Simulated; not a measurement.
# Charge states of Rh_Be in Be₃N₂

Rh on a Be site (Rh_Be) in Be₃N₂ (P6₃/mmc), in a supercell of 120 atoms, by r²SCAN, at geometries from PBEsol. Formation energies are given with chemical potentials of the pure elements. For Be that is the Be-rich limit. Other conditions shift all charge states alike, by an amount that depends on the compounds of Rh too. The solid line is the lowest formation energy, dotted lines continue each charge state, and the slope is the charge.

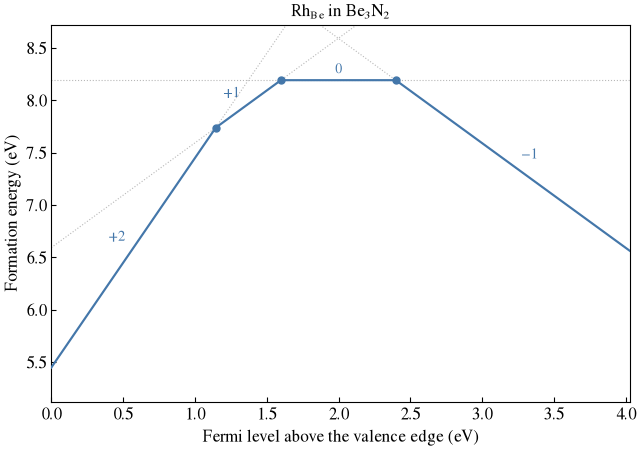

**Which charge state is the lowest with the Fermi level 0.8 eV above the valence edge, and what does the defect cost there?** +2, at 7.05 eV.

**Where is the level ε(+1/0)?** 1.60 eV above the valence edge, which is 2.43 eV below the conduction edge.

**Does it act as a donor or an acceptor when the Fermi level is in the middle of the gap?** Neither: it is neutral there.

Charge states from +2 to −1 were run. The corrections for finite cell size reach 1.35 eV. The gap is 4.03 eV in r²SCAN, as a rule still less than the measured one. The chemical potential of Rh is that of the pure element; where a compound with the host's elements holds it more firmly, the true limit is lower, which raises all these energies alike and leaves the levels alone. Whether Be₃N₂ takes this structure at room conditions isn't tested here.

Unless a measurement is named, the values are calculated.

Measured cost of this study's runs, whether or not they are used above, all on 8 threads of Arm Neoverse V2, shared host:

| run | level | formula | atoms | charge | k-mesh | cutoff | runs | wall time |
| --- | --- | --- | --- | --- | --- | --- | --- | --- |
| SCF | r2SCAN | Be71RhN48 | 120 | -1 | 1×1×1 | 500 eV | 1 | 35 s |
| SCF and fields at the nuclei | r2SCAN, spin-polarised | Be71RhN48 | 120 | -1 | 1×1×1 | 500 eV | 1 | 88 s |
| SCF and fields at the nuclei | r2SCAN, spin-polarised | Be71RhN48 | 120 | 0 | 1×1×1 | 500 eV | 2 | 82 to 91 s each |
| SCF | r2SCAN | Be71RhN48 | 120 | +1 | 1×1×1 | 500 eV | 1 | 38 s |
| SCF and fields at the nuclei | r2SCAN, spin-polarised | Be71RhN48 | 120 | +1 | 1×1×1 | 500 eV | 2 | 81 to 82 s each |
| SCF and fields at the nuclei | r2SCAN, spin-polarised | Be71RhN48 | 120 | +2 | 1×1×1 | 500 eV | 3 | 83 to 94 s each |
| SCF | r2SCAN | Be3N2 | 30 | 0 | 2×2×1 | 500 eV | 1 | 5.7 s |
| SCF and bands | r2SCAN | Be3N2 | 10 | 0 | 11×11×3 | 500 eV | 1 | 6.3 s |
| place-levels (post-processing) | r2SCAN | Be71RhN48 | 120 | 0 | – | – | 1 | 1 s |

Each time is that of one step. Some steps read the files of earlier runs, which need not all be listed here.
